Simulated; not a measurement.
# Ta on the Si site in Si₃N₄: how the atoms around it move

Ta on the Si site in Si₃N₄, a crystal with space group P6₃/m: charge state −1, in a supercell of 126 atoms whose total spin moment was set to 2 μB. The atoms were relaxed with PBEsol.

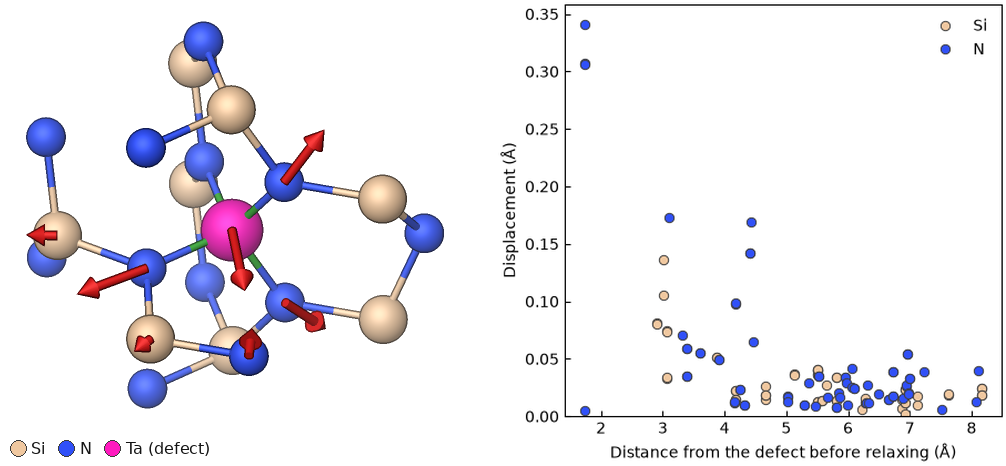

Left: the surroundings of the defect before relaxing, with arrows 4 times as long as the displacements. Right: how far each other atom moves.

The nearest neighbours of the Ta atom are four N. Their distance from it grows from 1.74 to 2.01 Å on average. They don't all do so alike: afterwards they lie between 1.96 and 2.11 Å away. Ta itself leaves the site's centre by 0.38 Å. The largest displacement of another atom is 0.34 Å; beyond 4.4 Å, half the shortest distance between a defect and its periodic image, no atom moves by more than 0.17 Å.

Cost of the run (relaxation of atoms, PBEsol, spin-polarised, TaSi53N72, 126 atoms, charge -1, k-mesh 1×1×1, cutoff 420 eV): 9.3 min of wall time on 4 threads of Arm Neoverse V1, shared host.
